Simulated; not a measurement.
# ThGe: single-point calculation

- system: ThGe (2 atoms in the cell)
- method: DFT PBEsol, scalar-relativistic, plane waves, PAW, no spin polarisation

The structure derives from an entry of the Crystallography Open Database. It belongs to a series of runs on one base structure; here: volume 27.465 Å³/atom. Figures and captions count atoms from 1; the log counts them from 0 in places.

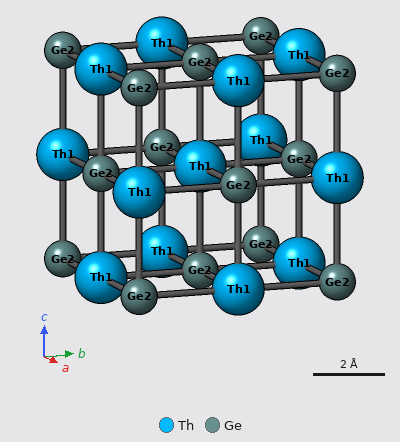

The structure (ball-and-stick view of the cell 4 times as large as that of the calculation, set on its symmetry axes, seen slightly off an axis; atoms are numbered from 1 in the order of the input). Near neighbours in the crystal (not all of them lie inside the picture): Th has 6 Ge at 3.02 Å; Ge has 6 Th at 3.02 Å.

**Input file**
```yaml
crystal:
  lattice:
    - [0.0, 3.017122498, 3.017122498]
    - [3.017122498, 0.0, 3.017122498]
    - [3.017122498, 3.017122498, 0.0]
  atoms:
    - { symbol: Th, position: [0.5, 0.5, 0.5] }
    - { symbol: Ge, position: [0.0, 0.0, 0.0] }
basis:
  ecutwfc: 420
  ecutrho_ratio: 4
kpoints:
  mp_grid: { grid: [10, 10, 10] }
hamiltonian:
  xc: pbesol
scf:
  occupations: { method: gaussian, width: 0.05 }
output:
  forces: true
  stress: true
  eigenvalues: true
```

Run as:
```bash
dft run input.yaml --threads 8 --pin off --max-ram 15360MiB --backend cpu --events-out ev --progress --plain --runs-dir out
```

**Output**
```
Engine: dft, aarch64-unknown-linux-gnu
Pseudopotentials: kind: paw
Pseudopotential: Th, paw, valence charge 12, recommended cutoff 420 eV (normal), Th.paw
Pseudopotential: Ge, paw, valence charge 14, recommended cutoff 420 eV (normal), Ge.paw
Functional definition: PBEsol
  exchange = pbesol_x
  correlation = pbesol_c
Crystal: 2 atoms, lattice volume = 54.930 Å³
Basis set: ecut = 420 eV, 1067 PW (Γ), exchange–correlation on 60×60×60 points (8 copies of the dense FFT grid, shifted against one another)
Bands: 17, of which v1, the nominal top of the filled ones, is band 13 counted from 1 (12 counted from 0)
Symmetry: 48 space group operations
Space group: Fm-3m (ITA 225), of the structure as read, at distance tolerance 3.8e-5 Å
k-points: 47 of 1000
Non-local potential: Th, projectors of the file, l = 0: 3, l = 1: 2, l = 2: 2, l = 3: 3
Non-local potential: Ge, projectors of the file, l = 0: 2, l = 1: 2, l = 2: 3, l = 3: 1
PAW form: soft (Blöchl's): semilocal exchange-correlation on the pseudo side does not see the compensation charge
PAW frozen core: Th, regenerated for the run's functional, and the local potential with it (the file was generated under x = pbe(κ = 0.804, μ = 0.2195149727645171), c = pbe(β = 0.06672455060314922))
PAW frozen core: Ge, regenerated for the run's functional, and the local potential with it (the file was generated under x = pbe(κ = 0.804, μ = 0.2195149727645171), c = pbe(β = 0.06672455060314922))
PAW one-centre angular grid: Th, 590 points (default); XC on 64 Gauss nodes
PAW one-centre angular grid: Ge, 590 points (default); XC on 64 Gauss nodes
Initial density: superposition of atomic densities (neutral atoms: chi_scale 0, normalization atom), corrected by the library's trained network
Initial wavefunctions: pseudopotential atomic-orbital guess
Functional: x = pbesol(κ = 0.804, μ = 0.12345679012345678), c = pbesol(β = 0.046)
SCF iter   1: F=—  HF=-17311.135073 eV  |F-HF|=—  |Δ(HF+E_count)|=         —  Δρ=1.86e-3  dr2=1.56e-3  ethr=1.77e-3  ⟨swp⟩=4.0  Hψ=3259  notcnv=0
preconditioner: auto → none  [insulator: Δε(μ)=0.095 eV  Ē_g=16.746 eV  σ=0.050 eV  W_gap=0.81  n_scr=14 (ndim 8)  ℏωp=24.5 eV  f_vac=0.000  D(μ)=0.38/eV (n_scr^D=0)  ε∞_Penn≈3.1]
SCF iter   2: F=—  HF=-17311.134273 eV  |F-HF|=—  |Δ(HF+E_count)|=   8.00e-4  Δρ=7.69e-4  dr2=1.27e-4  ethr=5.99e-6  ⟨swp⟩=2.0  Hψ=1973  notcnv=0
SCF iter   3: F=—  HF=-17311.134305 eV  |F-HF|=—  |Δ(HF+E_count)|=   3.21e-5  Δρ=3.25e-4  dr2=2.19e-5  ethr=4.90e-7  ⟨swp⟩=2.0  Hψ=1281  notcnv=0
SCF iter   4: F=—  HF=-17311.134317 eV  |F-HF|=—  |Δ(HF+E_count)|=   1.20e-5  Δρ=1.78e-5  dr2=2.48e-7  ethr=8.44e-8  ⟨swp⟩=2.1  Hψ=948  notcnv=0
iter 5 did not close the SCF: its close was put off for the readings that it lacked (scf_convergence_deferred on its scf_iter line)
SCF iter   5: F=-17311.134317 eV  HF=-17311.134317 eV  |F-HF|=1.75e-8  |Δ(HF+E_count)|=   2.94e-8  Δρ=6.03e-6  dr2=2.09e-8  ethr=9.53e-10  ⟨swp⟩=2.0  Hψ=1135  notcnv=0
SCF iter   6: F=-17311.134317 eV  HF=-17311.134317 eV  |F-HF|=2.94e-9  |Δ(HF+E_count)|=   4.57e-9  Δρ=2.50e-6  dr2=3.12e-9  ethr=8.04e-11  ⟨swp⟩=2.6  Hψ=3043  notcnv=0
SCF 1 converged in 6 iterations: F = -17311.134317 eV  dr2 = 3.12e-9
  greatest PAW one-centre occupation: 0.998 electrons in one spin orbital (limit 2), on the Ge atom at site 1 (counted from 0), in its partial waves of l = 2
```

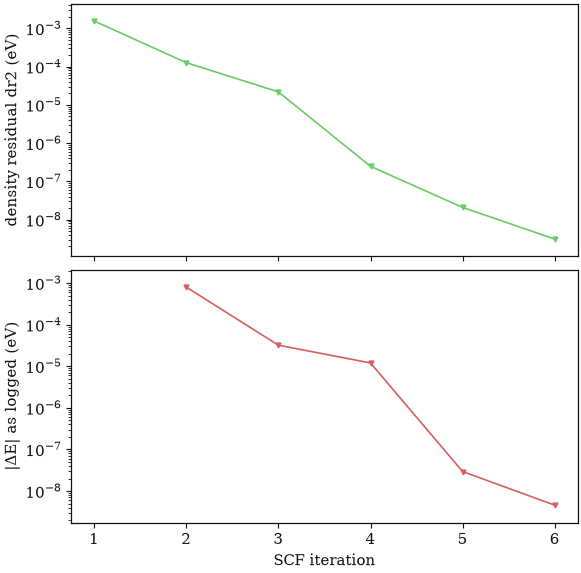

Convergence of the self-consistent field: density residual dr2 and size of the energy change against the SCF iteration. The residual falls at every step.

```
SCF converged after 6 iterations
Free energy (F): -17311.134317 eV
Harris-Foulkes:  -17311.134317 eV  (|F-HF|=2.94e-9)
Internal energy: -17311.133856 eV  (E = F + TS)
E sigma→0 (E₀):  -17311.134086 eV
Entropy (-TS):   -0.000462 eV (-0.231 meV/atom)
Fermi energy:    12.070605 eV
--- Per-component energies (eV) ---
  E_band       = -124.967918
  E_kinetic    = 335.838672
  E_local      = -2795.088252  (includes V_loc(G=0)·N_el)
  E_nonlocal   = 577.296159
  E_hartree    = 1179.326518
  E_xc         = -461.808878
  E_vxc        = -243.510300  (∫ρ·V_xc dr)
  E_paw        = -13850.915664  (= ΣΔE_a)
  E_vpaw       = -358.159406  (= ΣTr[D̂ρ^β])
  E_aug_tail   = 0.000279  (compensation charges beyond the density's cutoff)
  E_ewald      = -2296.837953
  E_core_change = 1.055265  (= ΣΔE_core)
  E_smearing   = -0.000462  (= −TS)
  E_closure    = 0.000000  (closes the sum)
  Σ components = -17311.134317   (vs F -17311.134317, Δ=0.00e0)
--- Forces (eV/Å), atoms counted from 1 ---
  atom   1  Th     0.00000000     0.00000000     0.00000000
  atom   2  Ge    -0.00000000     0.00000000    -0.00000000
  max |Σ_I F_I| component: 6.48e-30 eV/Å
--- Stress (GPa, compression-positive) ---
       -0.976719       0.000000      -0.000000
       -0.000000      -0.976719      -0.000000
       -0.000000      -0.000000      -0.976719
  P = ⅓ Tr σ = -0.9767 GPa (-9.767 kbar)
--- Band table (eV; the first three rows and the last of 47) ---
  k-point 0: bands = ["-27.3614", "-11.1845", "-11.1845", "-11.1535", "-11.1535", "-11.1535", "-5.0005", "-5.0005", "-5.0005", "3.1814", "12.2090", "12.2090", "12.2090", "12.9899", "12.9899", "12.9899", "13.6587"]
  k-point 1: bands = ["-27.3590", "-11.1856", "-11.1856", "-11.1536", "-11.1533", "-11.1533", "-5.0730", "-5.0029", "-5.0029", "3.3679", "11.6433", "11.8974", "11.8974", "12.9210", "13.1232", "13.1232", "13.9644"]
  k-point 2: bands = ["-27.3528", "-11.1885", "-11.1885", "-11.1537", "-11.1527", "-11.1527", "-5.2532", "-5.0090", "-5.0090", "3.8746", "10.5871", "11.3244", "11.3244", "12.8858", "13.4130", "13.4130", "14.3676"]
  k-point 46: bands = ["-27.3291", "-11.1902", "-11.1792", "-11.1533", "-11.1513", "-11.1486", "-5.4270", "-5.3275", "-5.2279", "4.5581", "10.3255", "10.9717", "11.1667", "13.1762", "13.7960", "14.3515", "14.4018"]
```

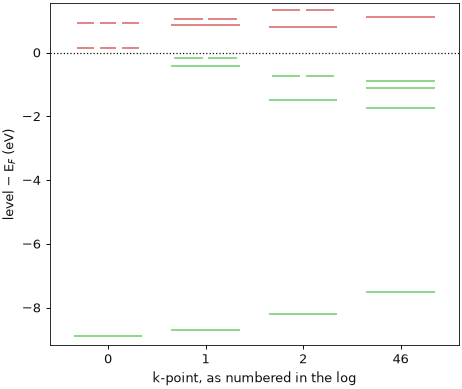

Kohn–Sham levels near the Fermi level (dotted) at the few k-points that the log prints; levels within 0.02 eV of each other stand side by side. The system is metallic on the full mesh.

**Summary**

```csv
quantity,value
outcome,converged
space group (tolerance 0.01 Å),Fm-3m (225)
electrons treated,26
free energy,−17311.1343 eV
Fermi energy,12.071 eV
gap on the k-point mesh,none (metallic)
pressure,−0.98 GPa
largest force (length of the vector),under 0.001 eV/Å
hardware,"8 threads of Arm Neoverse V2, 24 GiB of memory available, shared host"
peak memory,0.42 GiB
```

**Notes**

Spin–orbit coupling is left out, which matters for Th.

Timing: the PBEsol single point behind this (2 atoms in its input) took 0.48 s of wall time on 8 threads of Arm Neoverse V2. The machine was shared with other jobs. The program was a development build.
